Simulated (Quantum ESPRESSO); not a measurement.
# Infrared spectrum of CdSe from first principles

CdSe (space group F4̄3m, No. 216), a = 6.012 Å. The modes were computed with LDA in Quantum ESPRESSO (a plane-wave cutoff of 544 eV and 12 × 12 × 12 k-points), at the computed lattice constants. Each line is drawn with a width of 6 cm⁻¹, chosen for the plot; the lines are those of transverse modes, and the longitudinal ones of polar modes lie higher.

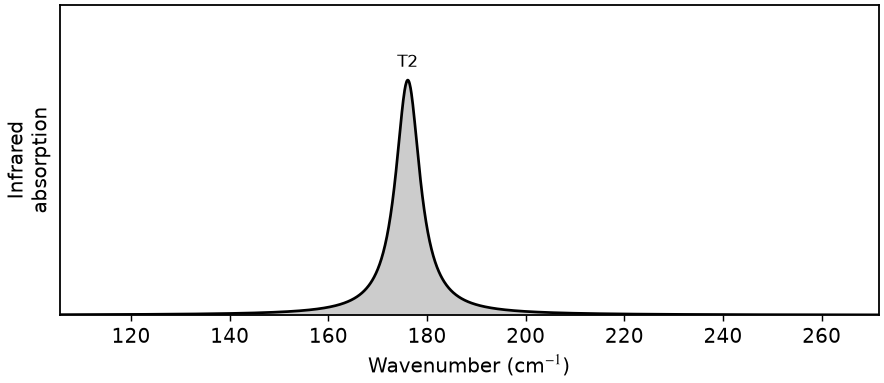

With two atoms in the primitive cell there are 3 optical modes. The two transverse ones lie at 176.1 cm⁻¹; the longitudinal one is lifted by its electric field.

Measured cost of this study's runs, whether or not they are used above (LDA, CdSe, 2 atoms, k-mesh 12×12×12, cutoff 40 Ry), on shared hosts:

| program | run | hardware | wall time |
| --- | --- | --- | --- |
| Quantum ESPRESSO's pw.x | SCF | 8 MPI ranks of Arm Neoverse V2 | 7.3 s |
| Quantum ESPRESSO's ph.x | phonons by linear response | 8 MPI ranks of Arm Neoverse V2 | 1.7 min |
| Quantum ESPRESSO's dynmat.x | zone-centre modes, IR and Raman | 1 thread of Arm Neoverse V2 | 0.46 s |

Each time is that of one step. Some steps read the files of earlier runs, which need not all be listed here.

[This study's Quantum ESPRESSO runs used version 7.5.]
